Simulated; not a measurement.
**BSiH₅ (singlet): trial inputs and their diagnosis at distance B1–H4 along a hydrogen transfer = 1.110 Å**

2 inputs are run for BSiH₅ (singlet) as typed; the log has to tell whether the result can be used and what must change.

Program: an electronic-structure code, Gaussian basis. Level of theory: the settings change from run to run. These are calculated values, not measurements.

6 further runs of the same task are left out: 1 for a mislabelled method, 4 that didn't finish, 1 set aside as unsound or not needed.

## Step 1: What is computed

The geometry derives from fragments relaxed apart (PBE0/def2-TZVP) and kept rigid, so it is no stationary point. A hydrogen atom is moved between rigid fragments.

7 atoms, charge 0, spin multiplicity 1.

Atoms are counted from 1 here; the program's logs count them from 0.

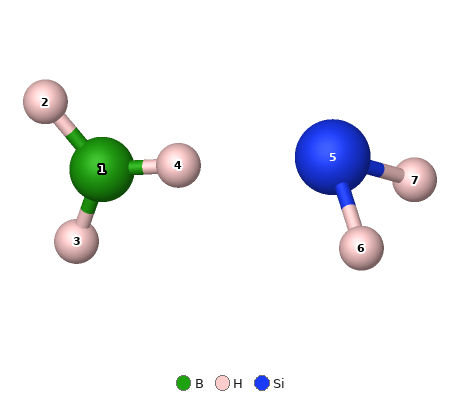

The structure; boron green, hydrogen pink, silicon blue; atoms are numbered from 1 in the order of the file.

## Step 2: Try 1

File in.yaml:

```yaml
crystal:
  periodic: [false, false, false]
  atoms:
    - {symbol: B, position_ang: [-2.321311, 0.040114, 0.000000]}
    - {symbol: H, position_ang: [-2.918044, 1.073685, 0.000000]}
    - {symbol: H, position_ang: [-2.918044, -0.993457, 0.000000]}
    - {symbol: H, position_ang: [-1.211311, 0.040114, 0.000000]}
    - {symbol: Si, position_ang: [1.028689, 0.040114, 0.000000]}
    - {symbol: H, position_ang: [1.640870, -0.834170, 1.090012]}
    - {symbol: H, position_ang: [1.640870, -0.834170, -1.090012]}
basis:
  gaussian: {orbitals: STO-3G}
hamiltonian: {xc: pbe}
correlation: {active_space: {window: {electrons: 2, orbitals: 2}}}
accuracy: high
```

The run is started by

```sh
dft run in.yaml --threads 1 --pin off --events-out ev --progress --plain --max-ram 2393MiB
```

The program printed:

```text
Error: invalid value for `correlation.active_space`: it starts from restricted Hartree–Fock orbitals; set hamiltonian.xc: hf without magnetization.spin_polarized
```

Run time: 0.03 s. Hardware: 1 thread of Arm Neoverse V1, shared host.

Diagnosis: The run was refused. An active space is asked on a functional's orbitals. To mend it, start from Hartree-Fock.

## Step 3: Try 2

File in.yaml:

```yaml
crystal:
  periodic: [false, false, false]
  atoms:
    - {symbol: B, position_ang: [-2.618044, 1.073685, 0.000000]}
    - {symbol: H, position_ang: [-2.918044, 1.073685, 0.000000]}
    - {symbol: H, position_ang: [-2.918044, -0.993457, 0.000000]}
    - {symbol: H, position_ang: [-1.211311, 0.040114, 0.000000]}
    - {symbol: Si, position_ang: [1.028689, 0.040114, 0.000000]}
    - {symbol: H, position_ang: [1.640870, -0.834170, 1.090012]}
    - {symbol: H, position_ang: [1.640870, -0.834170, -1.090012]}
basis:
  gaussian: {orbitals: "6-31G*"}
hamiltonian: {pseudopotentials: {relativity: none}}
correlation: {active_space: {ras: {orbitals: [12, 0, 32], electrons: 24, max_holes: 2, max_particles: 2}, fixed_orbitals: true}}
```

Same command.

The program printed:

```text
Functional definition: HF
  name "HF"
  cite "Fock, Z. Phys. 61, 126 (1930) doi:10.1007/BF01340294"
  parent pbe
  exchange = exact_x
  correlation = 0
464 factors; integrals over basis functions are off by at most 7.1e-4 eV
mean field evaluation 1: about -8513.5094 eV, gradient 1.3e1 eV
mean field evaluation 2: about -8513.5118 eV, gradient 1.3e1 eV
mean field evaluation 4: about -8514.6008 eV, gradient 1.8e0 eV
mean field evaluation 8: about -8514.6239 eV, gradient 1.8e-3 eV
mean field evaluation 16: about -8512.6478 eV, gradient 1.7e1 eV
mean field evaluation 32: about -8509.0479 eV, gradient 4.0e0 eV
mean field -8514.62387183 eV, -312.9066558702 hartree, gradient 4.0e-6 eV, S^2 0.000000; 4 other end points of the search recorded, 0 dependent functions left out
reference -8514.62387183 eV, -312.9066558702 hartree; 12, 12 occupied and 32, 32 virtual orbitals, 464 factors
state -8521.02449487 eV, -313.1418744285 hartree
Total energy: -8521.02449487 eV, -313.1418744285 hartree
```

It took 6.5 s on 1 thread of Arm Neoverse V1, shared host.

Diagnosis: The run converged, which proves nothing about the input. One atom lies on top of another. The shortest distance is 0.30 Å, against 1.11 Å in the geometry of step 1. Its energy belongs to another geometry. Fix: restore its position.

## Step 4: How the runs ended

```tsv
try	level	ended	cause	time
1	CASSCF(2,2)/STO-3G	refused	an active space is asked on a functional's orbitals	0.03 s
2	CISD/6-31G*	converged	one atom lies on top of another	6.5 s
```

1 refused, 1 converged. The input that converges on a wrong geometry or spin is the dangerous one: no error points at it, so geometry and ⟨S²⟩ have to be checked.
